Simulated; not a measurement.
# Vibrational modes of SbAs

SbAs (space group R3m, No. 160). The arrows show how the atoms move in two of the vibrations at the zone centre; half a period later all arrows turn round. Modes computed with PBEsol by linear response (a plane-wave cutoff of 420 eV and 15 × 15 × 15 k-points), at the computed lattice constants.

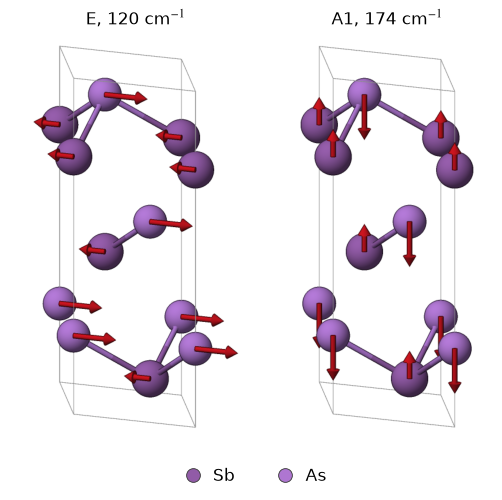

The E mode at 120 cm⁻¹ is twofold, so the motion can also point elsewhere; in it the As and Sb atoms move against each other, As 1.6 times as far as Sb, the inverse of their mass ratio. The A1 mode at 174 cm⁻¹: the As and Sb atoms move against each other, As 1.6 times as far as Sb, the inverse of their mass ratio.

Measured cost: 90 s on 4 threads of Arm Neoverse V2, shared host (DFPT phonons, PBEsol, SbAs, 2 atoms, k-mesh 15×15×15, cutoff 420 eV).
